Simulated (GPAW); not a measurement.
# X-ray absorption near the S K edge of BaS

BaS, cubic, space group Fm3̄m (No. 225), a = 6.388 Å. The absorbing S atom has six Ba at 3.19 Å as nearest neighbours. GPAW gave the spectrum, with PBE and dipole transitions into the empty bands. One of the 8 atoms of the repeated cell carries a full core hole. The lines are broadened by a Gaussian of 0.9 eV full width that widens to 3.5 eV at 25 eV.

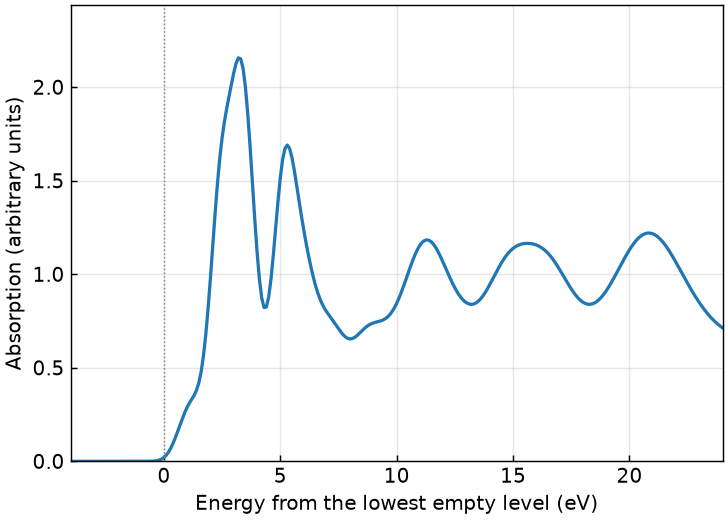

**At what energy does the curve first reach half of its greatest height?** At about 2.1 eV.

**Count the maxima from 0 to 24 eV.** Five: at 3.2, 5.3, 11.3, 15.6 and 20.8 eV.

**Which states does this edge probe?** The dipole rule lets the 1s electron go into empty p states of the S atom alone.

Only 6.4 Å part a hole from its images, so a larger cell could change the shape somewhat.

Unless a measurement is named, the values are calculated.

Wall times of the underlying runs (GPAW, PBE, BaS, cutoff 430 eV), all on 2 MPI ranks of Arm Neoverse V1, shared host:

| run | atoms | k-mesh | spectrum's k-mesh | empty bands | core hole | wall time |
| --- | --- | --- | --- | --- | --- | --- |
| SCF | 2 | 7×7×7 | – | – | – | 7.9 s |
| core-level spectrum | 8 | 3×3×3 | 4×4×4 | 158 | FCH | 2.6 min |
